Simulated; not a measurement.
## Geometry relaxation of Ta₁₂H₁₃CN₁₆F₃ (part 1 of 3)

System: Ta₁₂H₁₃CN₁₆F₃ (slab, 45 atoms in the cell).
Method: DFT PBE+D3(BJ), scalar-relativistic, plane waves, PAW, no spin polarisation.

The structure derives from an entry of the Crystallography Open Database. The input holds or restrains some coordinates. Forces given for the steps count only the free coordinates. It belongs to a series of runs on one base structure; here: 1 CHF3 a cell, flat, over a top H site.

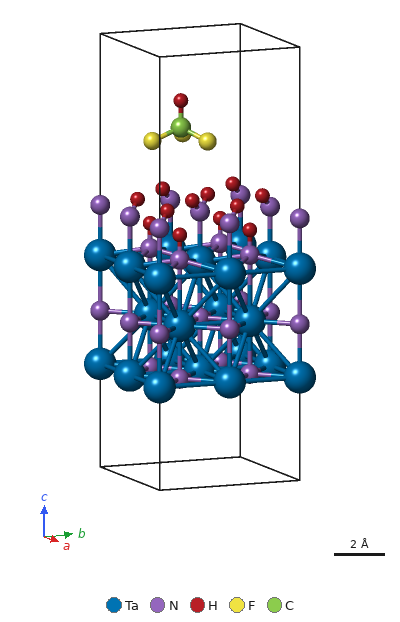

**Figure 1.** The structure as given in the input (ball-and-stick view of the cell of the calculation, with the vacuum cut short, seen slightly off an axis). An atom can appear more than once, as a periodic image.

### Results in brief

```csv
quantity,value
outcome,converged under the restraints of the input
electrons treated,274
free energy,−128239.2663 eV
"work function, top face",1.70 eV
"work function, bottom face",3.71 eV
Fermi energy,4.156 eV
gap on the k-point mesh,none (metallic)
final volume,1033.67 Å³
work function (upper face),1.70 eV
"largest force (length of the vector) at the end, held atoms and coordinates included",2.027 eV/Å
hardware,"8 threads of Intel Xeon @ 2.50GHz (Skylake/Cascade Lake), 189 GiB of memory available, shared host"
wall time,16 min (CPU time 1.9 h)
peak memory,4 GiB
```

Warnings of the run: the exchange-correlation potential is rough where the density is thin. Spin–orbit coupling is left out, which matters for Ta.

### The input
```yaml
crystal:
  lattice:
    - [6.2014901226, 0.0, 0.0]
    - [0.0, 6.2014901226, 0.0]
    - [0.0, 0.0, 26.8774371171]
  atoms:
    - { symbol: Ta, position: [0.5, 0.5, 0.2976474269] }
    - { symbol: Ta, position: [0.5, 0.0, 0.2976474269] }
    - { symbol: Ta, position: [0.0, 0.5, 0.2976474269] }
    - { symbol: Ta, position: [0.0, 0.0, 0.2976474269] }
    - { symbol: "N", position: [0.25, 0.25, 0.2976474269] }
    - { symbol: "N", position: [0.25, 0.75, 0.2976474269] }
    - { symbol: "N", position: [0.75, 0.25, 0.2976474269] }
    - { symbol: "N", position: [0.75, 0.75, 0.2976474269] }
    - { symbol: Ta, position: [0.75, 0.75, 0.3792235776] }
    - { symbol: Ta, position: [0.75, 0.25, 0.3792235776] }
    - { symbol: Ta, position: [0.25, 0.75, 0.3792235776] }
    - { symbol: Ta, position: [0.25, 0.25, 0.3792235776] }
    - { symbol: "N", position: [0.5, 0.5, 0.3792235776] }
    - { symbol: "N", position: [0.5, 0.0, 0.3792235776] }
    - { symbol: "N", position: [0.0, 0.5, 0.3792235776] }
    - { symbol: "N", position: [0.0, 0.0, 0.3792235776] }
    - { symbol: Ta, position: [0.0, 0.0, 0.464817844] }
    - { symbol: Ta, position: [0.0, 0.5, 0.464817844] }
    - { symbol: Ta, position: [0.5, 0.0, 0.464817844] }
    - { symbol: Ta, position: [0.5, 0.5, 0.464817844] }
    - { symbol: "N", position: [0.75, 0.75, 0.4806578119] }
    - { symbol: "N", position: [0.75, 0.25, 0.4806578119] }
    - { symbol: "N", position: [0.25, 0.75, 0.4806578119] }
    - { symbol: "N", position: [0.25, 0.25, 0.4806578119] }
    - { symbol: "N", position: [0.0, 0.0, 0.5419223489] }
    - { symbol: "N", position: [0.0, 0.5, 0.5419223489] }
    - { symbol: "N", position: [0.5, 0.0, 0.5419223489] }
    - { symbol: "N", position: [0.5, 0.5, 0.5419223489] }
    - { symbol: H, position: [0.9051528541, 0.0947644286, 0.5638254215] }
    - { symbol: H, position: [0.9051528541, 0.5947644286, 0.5638254215] }
    - { symbol: H, position: [0.4051528541, 0.0947644286, 0.5638254215] }
    - { symbol: H, position: [0.4051528541, 0.5947644286, 0.5638254215] }
    - { symbol: H, position: [0.0948471459, 0.9052355714, 0.5638254215] }
    - { symbol: H, position: [0.0948471459, 0.4052355714, 0.5638254215] }
    - { symbol: H, position: [0.5948471459, 0.9052355714, 0.5638254215] }
    - { symbol: H, position: [0.5948471459, 0.4052355714, 0.5638254215] }
    - { symbol: H, position: [0.75, 0.75, 0.5189002459] }
    - { symbol: H, position: [0.75, 0.25, 0.5189002459] }
    - { symbol: H, position: [0.25, 0.75, 0.5189002459] }
    - { symbol: H, position: [0.25, 0.25, 0.5189002459] }
    - { symbol: F, position: [0.0422050946, 0.5700206519, 0.6449343453] }
    - { symbol: C, position: [0.2308246633, 0.4776164063, 0.6620676754] }
    - { symbol: F, position: [0.4051528541, 0.5947644286, 0.6449343453] }
    - { symbol: F, position: [0.2451160412, 0.2680641383, 0.6449343453] }
    - { symbol: H, position: [0.2308246633, 0.4776164063, 0.7033439323] }
basis:
  ecutwfc: 420
kpoints:
  mp_grid: { grid: [3, 3, 1] }
hamiltonian:
  xc: pbe
  dispersion: d3bj
scf:
  occupations: { method: gaussian, width: 0.1 }
output:
  forces: true
  eigenvalues: true
  write_density: true
  write_potential: true
  elf: true
  volumetric_format: npy
relax:
  adjacent_minimum: "off"
  f_tol: 0.04
  max_steps: 100
  constraints: [{ sites: [0, 1, 2, 3, 4, 5, 6, 7, 8, 9, 10, 11, 12, 13, 14, 15] }]
efield:
  axis: 3
  dipole_correction: true
  ramp_width: 0.04
```

Launched with:
```bash
dft run input.yaml --threads 8 --pin off --max-ram 20480MiB --backend cpu --events-out ev --progress --plain --runs-dir out
```

### What the program printed
```
Engine: dft, x86_64-unknown-linux-gnu
Pseudopotentials: kind: paw
Pseudopotential: Ta, paw, valence charge 13, recommended cutoff 420 eV (normal), Ta.paw
Pseudopotential: N, paw, valence charge 5, recommended cutoff 420 eV (normal), N.paw
Pseudopotential: H, paw, valence charge 1, recommended cutoff 420 eV (normal), H.paw
Pseudopotential: F, paw, valence charge 7, recommended cutoff 420 eV (normal), F.paw
Pseudopotential: C, paw, valence charge 4, recommended cutoff 420 eV (normal), C.paw
Functional definition: PBE
  parameter kappa = 0.804
  parameter beta = 0.06672455060314922
  exchange = pbe_x(kappa = kappa, mu = beta*pi^2/3)
  correlation = pbe_c(beta = beta)
Crystal: 45 atoms, lattice volume = 1033.665 Å³
Basis set: ecut = 420 eV, 20269 PW (Γ), exchange–correlation on 90×90×360 points (8 copies of the dense FFT grid, shifted against one another)
Bands: 182, of which v1, the nominal top of the filled ones, is band 137 counted from 1 (136 counted from 0)
Symmetry: 1 space group operations
Space group: P1 (ITA 1), of the structure as read, at distance tolerance 1.0e-4 Å
k-points: 5 of 9 (time reversal used)
Non-local potential: Ta, projectors of the file, l = 0: 3, l = 1: 2, l = 2: 2, l = 3: 1
Non-local potential: N, projectors of the file, l = 0: 2, l = 1: 2, l = 2: 1
Non-local potential: H, projectors of the file, l = 0: 2, l = 1: 1
Non-local potential: F, projectors of the file, l = 0: 2, l = 1: 2, l = 2: 1
Non-local potential: C, projectors of the file, l = 0: 2, l = 1: 2, l = 2: 1
PAW form: soft (Blöchl's): semilocal exchange-correlation on the pseudo side does not see the compensation charge
PAW one-centre angular grid: Ta, 590 points (default); XC on 64 Gauss nodes
PAW one-centre angular grid: N, 110 points (default); XC on 64 Gauss nodes
PAW one-centre angular grid: H, 110 points (default); XC on 64 Gauss nodes
PAW one-centre angular grid: F, 110 points (default); XC on 64 Gauss nodes
PAW one-centre angular grid: C, 110 points (default); XC on 64 Gauss nodes
Initial density: superposition of atomic densities (neutral atoms: chi_scale 0, normalization atom), corrected by the library's trained network
Initial wavefunctions: pseudopotential atomic-orbital guess
Functional: x = pbe(κ = 0.804, μ = 0.2195149727645171), c = pbe(β = 0.06672455060314922)
SCF iter   1: F=—  HF=-128238.665665 eV  |F-HF|=—  |Δ(HF+E_count)|=         —  Δρ=8.18e-3  dr2=4.98e0  ethr=1.77e-3  p=0.110 e·Å  D=1.93e-2 V/Å  ΔV_dip=-0.52 eV  dr2_dipole=6.33e-1  V_vac-E_F(+/−)=2.93/3.44 eV  ⟨swp⟩=7.2  Hψ=4201  notcnv=0  defer=32
efield: sawtooth ramp at fractional position 0.9805 (placed from the atoms, in the widest stretch of the axis that holds none; the zero of the levels goes with the place), width 0.0400; the density the first Hamiltonian is built on has a dipole p = 0.110 e·Å; the dipole correction subtracts the counter field D = 1.93e-2 V/Å, which shifts the + side's vacuum level by -0.52 eV against the − side's; the planar-averaged density in the ramp window peaks in size at 1.7e-5 e/Å³
preconditioner: auto → LDOS  [metal: Δε(μ)=0.080 eV  Ē_g=10.371 eV  σ=0.100 eV  W_gap=0.40  n_scr=174 (ndim 8)  ℏωp=15.1 eV  f_vac=0.575  D(μ)=10.74/eV (n_scr^D=38)  β→1.0]
SCF iter   2: F=—  HF=-128238.797047 eV  |F-HF|=—  |Δ(HF+E_count)|=   1.31e-1  Δρ=1.31e-2  dr2=1.27e1  ethr=1.77e-3  p=0.466 e·Å  D=8.15e-2 V/Å  ΔV_dip=-2.19 eV  dr2_dipole=4.00e0  V_vac-E_F(+/−)=1.48/3.67 eV  ⟨swp⟩=3.0  Hψ=1460  notcnv=0  defer=166  recentre
SCF iter   3: F=—  HF=-128238.260876 eV  |F-HF|=—  |Δ(HF+E_count)|=   5.36e-1  Δρ=3.60e-3  dr2=6.90e-1  ethr=1.77e-3  p=0.375 e·Å  D=6.57e-2 V/Å  ΔV_dip=-1.77 eV  dr2_dipole=6.30e-2  V_vac-E_F(+/−)=1.86/3.62 eV  ⟨swp⟩=2.0  Hψ=1395  notcnv=0  defer=70
SCF iter   4: F=—  HF=-128238.187724 eV  |F-HF|=—  |Δ(HF+E_count)|=   7.32e-2  Δρ=8.57e-4  dr2=2.39e-2  ethr=2.52e-4  p=0.488 e·Å  D=8.54e-2 V/Å  ΔV_dip=-2.30 eV  dr2_dipole=5.30e-3  V_vac-E_F(+/−)=1.45/3.74 eV  ⟨swp⟩=2.0  Hψ=1255  notcnv=0  defer=149
SCF iter   5: F=—  HF=-128238.187202 eV  |F-HF|=—  |Δ(HF+E_count)|=   5.22e-4  Δρ=4.41e-4  dr2=1.51e-2  ethr=8.73e-6  p=0.494 e·Å  D=8.65e-2 V/Å  ΔV_dip=-2.32 eV  dr2_dipole=7.97e-3  V_vac-E_F(+/−)=1.48/3.80 eV  ⟨swp⟩=2.0  Hψ=1176  notcnv=0  defer=149
SCF iter   6: F=—  HF=-128238.186378 eV  |F-HF|=—  |Δ(HF+E_count)|=   8.24e-4  Δρ=3.31e-4  dr2=4.12e-3  ethr=5.50e-6  p=0.513 e·Å  D=8.98e-2 V/Å  ΔV_dip=-2.41 eV  dr2_dipole=1.41e-3  V_vac-E_F(+/−)=1.41/3.82 eV  ⟨swp⟩=2.0  Hψ=1160  notcnv=0  defer=148
SCF iter   7: F=—  HF=-128238.186055 eV  |F-HF|=—  |Δ(HF+E_count)|=   3.23e-4  Δρ=1.09e-4  dr2=2.31e-4  ethr=1.50e-6  p=0.516 e·Å  D=9.04e-2 V/Å  ΔV_dip=-2.43 eV  dr2_dipole=7.07e-5  V_vac-E_F(+/−)=1.41/3.84 eV  ⟨swp⟩=2.0  Hψ=1079  notcnv=0  defer=148
SCF iter   8: F=—  HF=-128238.186048 eV  |F-HF|=—  |Δ(HF+E_count)|=   7.32e-6  Δρ=6.68e-5  dr2=8.45e-5  ethr=8.44e-8  p=0.519 e·Å  D=9.08e-2 V/Å  ΔV_dip=-2.44 eV  dr2_dipole=5.54e-6  V_vac-E_F(+/−)=1.41/3.85 eV  ⟨swp⟩=3.0  Hψ=1229  notcnv=0  defer=150
SCF iter   9: F=—  HF=-128238.186049 eV  |F-HF|=—  |Δ(HF+E_count)|=   1.21e-6  Δρ=2.74e-5  dr2=6.16e-5  ethr=1.46e-8  p=0.520 e·Å  D=9.11e-2 V/Å  ΔV_dip=-2.45 eV  dr2_dipole=1.73e-5  V_vac-E_F(+/−)=1.41/3.86 eV  ⟨swp⟩=28.2  Hψ=11318  notcnv=0
SCF iter  10: F=-128238.186044 eV  HF=-128238.186047 eV  |F-HF|=3.47e-6  |Δ(HF+E_count)|=   1.42e-6  Δρ=1.12e-5  dr2=4.80e-6  ethr=1.46e-8  p=0.520 e·Å  D=9.11e-2 V/Å  ΔV_dip=-2.45 eV  dr2_dipole=6.36e-7  V_vac-E_F(+/−)=1.41/3.86 eV  ⟨swp⟩=14.8  Hψ=8206  notcnv=0
SCF 1 converged in 10 iterations: F = -128238.186044 eV  dr2 = 4.80e-6
  greatest PAW one-centre occupation: 0.999 electrons in one spin orbital (limit 2), on the Ta atom at site 17 (counted from 0), in its partial waves of l = 0
relax step   1: F+E_penalty+E_count = -128238.18604396 eV  Δ(F+E_penalty+E_count) = +0.000e0 eV  max|allowed force component| = 1.334e0 eV/Å  Δτ_max = 0.0000 Å  (10 SCF iters, dr2 threshold 4.00e-5 eV, accepted)
Initial density: handed on by an earlier stage of this run
Initial wavefunctions: those handed on with the density
iter 1 solved again at ethr=1.63e-4 eV; its pass at ethr=3.10e-3 eV (dr2=4.47e-1 eV) is discarded
SCF iter   1: F=—  HF=-128238.357901 eV  |F-HF|=—  |Δ(HF+E_count)|=         —  Δρ=1.39e-2  dr2=4.52e-1  ethr=1.63e-4  p=0.520 e·Å  D=9.11e-2 V/Å  ΔV_dip=-2.45 eV  dr2_dipole=1.76e-3  V_vac-E_F(+/−)=1.41/3.86 eV  ⟨swp⟩=1.2  Hψ=3448  notcnv=0  defer=60
efield: sawtooth ramp at fractional position 0.9805 (handed on by an earlier solve), width 0.0400; the density the first Hamiltonian is built on has a dipole p = 0.520 e·Å; the dipole correction subtracts the counter field D = 9.11e-2 V/Å, which shifts the + side's vacuum level by -2.45 eV against the − side's; the planar-averaged density in the ramp window peaks in size at 7.5e-6 e/Å³
preconditioner: auto → LDOS  [metal: Δε(μ)=0.067 eV  Ē_g=10.252 eV  σ=0.100 eV  W_gap=0.36  n_scr=174 (ndim 8)  ℏωp=15.1 eV  f_vac=0.572  D(μ)=12.86/eV (n_scr^D=60)  β→1.0]
SCF iter   2: F=—  HF=-128238.436439 eV  |F-HF|=—  |Δ(HF+E_count)|=   7.85e-2  Δρ=6.68e-3  dr2=3.27e-1  ethr=1.63e-4  p=0.500 e·Å  D=8.75e-2 V/Å  ΔV_dip=-2.35 eV  dr2_dipole=5.12e-4  V_vac-E_F(+/−)=1.51/3.86 eV  ⟨swp⟩=3.0  Hψ=1406  notcnv=0  defer=60
SCF iter   3: F=—  HF=-128238.360495 eV  |F-HF|=—  |Δ(HF+E_count)|=   7.59e-2  Δρ=3.38e-3  dr2=8.49e-2  ethr=1.19e-4  p=0.490 e·Å  D=8.58e-2 V/Å  ΔV_dip=-2.31 eV  dr2_dipole=4.65e-4  V_vac-E_F(+/−)=1.55/3.86 eV  ⟨swp⟩=3.0  Hψ=1592  notcnv=0  defer=62
SCF iter   4: F=—  HF=-128238.336122 eV  |F-HF|=—  |Δ(HF+E_count)|=   2.44e-2  Δρ=6.01e-4  dr2=2.68e-3  ethr=3.10e-5  p=0.511 e·Å  D=8.95e-2 V/Å  ΔV_dip=-2.40 eV  dr2_dipole=4.73e-5  V_vac-E_F(+/−)=1.46/3.86 eV  ⟨swp⟩=3.0  Hψ=962  notcnv=0  defer=62
SCF iter   5: F=—  HF=-128238.335575 eV  |F-HF|=—  |Δ(HF+E_count)|=   5.47e-4  Δρ=1.62e-4  dr2=1.83e-4  ethr=9.76e-7  p=0.518 e·Å  D=9.07e-2 V/Å  ΔV_dip=-2.44 eV  dr2_dipole=1.23e-5  V_vac-E_F(+/−)=1.43/3.86 eV  ⟨swp⟩=3.0  Hψ=1274  notcnv=0  defer=62
SCF iter   6: F=-128238.335532 eV  HF=-128238.335537 eV  |F-HF|=4.79e-6  |Δ(HF+E_count)|=   3.78e-5  Δρ=3.52e-5  dr2=8.48e-6  ethr=3.65e-8  p=0.517 e·Å  D=9.05e-2 V/Å  ΔV_dip=-2.43 eV  dr2_dipole=4.94e-7  V_vac-E_F(+/−)=1.43/3.86 eV  ⟨swp⟩=23.8  Hψ=10069  notcnv=0
SCF 2 converged in 6 iterations: F = -128238.335532 eV  dr2 = 8.48e-6
[... from here on the iterations of each SCF are left out, up to the last one ...]
relax step   2: F+E_penalty+E_count = -128238.33553240 eV  Δ(F+E_penalty+E_count) = -1.495e-1 eV  max|allowed force component| = 6.671e-1 eV/Å  Δτ_max = 0.1948 Å  (6 SCF iters, dr2 threshold 1.00e-4 eV, accepted)
[... from here on the SCF iterations and repeated set-up lines of each step are left out, up to the last step ...]
SCF 3 converged in 6 iterations: F = -128238.384817 eV  dr2 = 9.07e-6
relax step   3: F+E_penalty+E_count = -128238.38481658 eV  Δ(F+E_penalty+E_count) = -4.928e-2 eV  max|allowed force component| = 1.815e-1 eV/Å  Δτ_max = 0.1950 Å  (6 SCF iters, dr2 threshold 2.78e-5 eV, accepted)
SCF 4 converged in 7 iterations: F = -128238.424264 eV  dr2 = 8.94e-7
relax step   4: F+E_penalty+E_count = -128238.42426434 eV  Δ(F+E_penalty+E_count) = -3.945e-2 eV  max|allowed force component| = 3.425e-1 eV/Å  Δτ_max = 0.1425 Å  (7 SCF iters, dr2 threshold 2.44e-6 eV, accepted)
SCF 5 converged in 7 iterations: F = -128238.536746 eV  dr2 = 4.61e-7
relax step   5: F+E_penalty+E_count = -128238.53674640 eV  Δ(F+E_penalty+E_count) = -1.125e-1 eV  max|allowed force component| = 7.459e-1 eV/Å  Δτ_max = 0.2000 Å  (7 SCF iters, dr2 threshold 8.68e-6 eV, accepted)
SCF 6 converged in 6 iterations: F = -128238.622439 eV  dr2 = 3.23e-6
relax step   6: F+E_penalty+E_count = -128238.62243856 eV  Δ(F+E_penalty+E_count) = -8.569e-2 eV  max|allowed force component| = 9.856e-1 eV/Å  Δτ_max = 0.1951 Å  (6 SCF iters, dr2 threshold 1.00e-4 eV, accepted)
SCF 7 converged in 6 iterations: F = -128238.744917 eV  dr2 = 4.24e-6
relax step   7: F+E_penalty+E_count = -128238.74491659 eV  Δ(F+E_penalty+E_count) = -1.225e-1 eV  max|allowed force component| = 2.025e-1 eV/Å  Δτ_max = 0.2000 Å  (6 SCF iters, dr2 threshold 1.00e-4 eV, accepted)
SCF 8 converged in 7 iterations: F = -128238.798910 eV  dr2 = 2.51e-7
relax step   8: F+E_penalty+E_count = -128238.79890994 eV  Δ(F+E_penalty+E_count) = -5.399e-2 eV  max|allowed force component| = 1.207e-1 eV/Å  Δτ_max = 0.2000 Å  (7 SCF iters, dr2 threshold 2.56e-6 eV, accepted)
SCF 9 converged in 10 iterations: F = -128238.831009 eV  dr2 = 9.64e-9
relax step   9: F+E_penalty+E_count = -128238.83100876 eV  Δ(F+E_penalty+E_count) = -3.210e-2 eV  max|allowed force component| = 1.846e-1 eV/Å  Δτ_max = 0.2000 Å  (10 SCF iters, accepted)
SCF 10 converged in 6 iterations: F = -128238.879961 eV  dr2 = 1.06e-5
relax step  10: F+E_penalty+E_count = -128238.87996109 eV  Δ(F+E_penalty+E_count) = -4.895e-2 eV  max|allowed force component| = 9.315e-2 eV/Å  Δτ_max = 0.2000 Å  (6 SCF iters, dr2 threshold 1.21e-5 eV, accepted)
SCF 11 converged in 8 iterations: F = -128238.841048 eV  dr2 = 9.26e-7
relax step  11: F+E_penalty+E_count = -128238.84104810 eV  Δ(F+E_penalty+E_count) = +3.891e-2 eV  max|allowed force component| = 7.754e-1 eV/Å  Δτ_max = 0.1980 Å  (8 SCF iters, dr2 threshold 2.21e-6 eV, rejected (line search))
SCF 12 converged in 9 iterations: F = -128238.906594 eV  dr2 = 5.40e-8
relax step  12: F+E_penalty+E_count = -128238.90659417 eV  Δ(F+E_penalty+E_count) = -2.663e-2 eV  max|allowed force component| = 1.537e-1 eV/Å  Δτ_max = 0.0990 Å  (9 SCF iters, accepted)
SCF 13 converged in 8 iterations: F = -128238.930629 eV  dr2 = 1.46e-6
relax step  13: F+E_penalty+E_count = -128238.93062911 eV  Δ(F+E_penalty+E_count) = -2.403e-2 eV  max|allowed force component| = 2.266e-1 eV/Å  Δτ_max = 0.0858 Å  (8 SCF iters, dr2 threshold 6.01e-6 eV, accepted)
SCF 14 converged in 8 iterations: F = -128239.035316 eV  dr2 = 1.92e-5
relax step  14: F+E_penalty+E_count = -128239.03531619 eV  Δ(F+E_penalty+E_count) = -1.047e-1 eV  max|allowed force component| = 4.701e-1 eV/Å  Δτ_max = 0.1461 Å  (8 SCF iters, dr2 threshold 5.14e-5 eV, accepted)
SCF 15 converged in 7 iterations: F = -128239.199325 eV  dr2 = 2.62e-5
relax step  15: F+E_penalty+E_count = -128239.19932474 eV  Δ(F+E_penalty+E_count) = -1.640e-1 eV  max|allowed force component| = 3.075e-1 eV/Å  Δτ_max = 0.1939 Å  (7 SCF iters, dr2 threshold 1.00e-4 eV, accepted)
SCF 16 converged in 7 iterations: F = -128239.139107 eV  dr2 = 1.55e-5
relax step  16: F+E_penalty+E_count = -128239.13910716 eV  Δ(F+E_penalty+E_count) = +6.022e-2 eV  max|allowed force component| = 1.106e0 eV/Å  Δτ_max = 0.1947 Å  (7 SCF iters, dr2 threshold 4.05e-5 eV, rejected (line search))
SCF 17 converged in 10 iterations: F = -128239.254115 eV  dr2 = 9.47e-8
relax step  17: F+E_penalty+E_count = -128239.25411453 eV  Δ(F+E_penalty+E_count) = -5.479e-2 eV  max|allowed force component| = 1.032e-1 eV/Å  Δτ_max = 0.0973 Å  (10 SCF iters, accepted)
SCF 18 converged in 9 iterations: F = -128239.261578 eV  dr2 = 7.95e-8
relax step  18: F+E_penalty+E_count = -128239.26157837 eV  Δ(F+E_penalty+E_count) = -7.464e-3 eV  max|allowed force component| = 9.864e-2 eV/Å  Δτ_max = 0.1000 Å  (9 SCF iters, accepted)
SCF 19 converged in 8 iterations: F = -128239.265586 eV  dr2 = 4.44e-8
relax step  19: F+E_penalty+E_count = -128239.26558633 eV  Δ(F+E_penalty+E_count) = -4.008e-3 eV  max|allowed force component| = 1.270e-1 eV/Å  Δτ_max = 0.0787 Å  (8 SCF iters, accepted)
SCF 20 converged in 5 iterations: F = -128239.266256 eV  dr2 = 5.94e-6
relax step  20: F+E_penalty+E_count = -128239.26625647 eV  Δ(F+E_penalty+E_count) = -6.701e-4 eV  max|allowed force component| = 3.885e-2 eV/Å  Δτ_max = 0.0420 Å  (5 SCF iters, dr2 threshold 1.47e-5 eV, accepted)
iter 1 solved again at ethr=2.18e-9 eV; its pass at ethr=3.10e-3 eV (dr2=5.97e-6 eV) is discarded
```
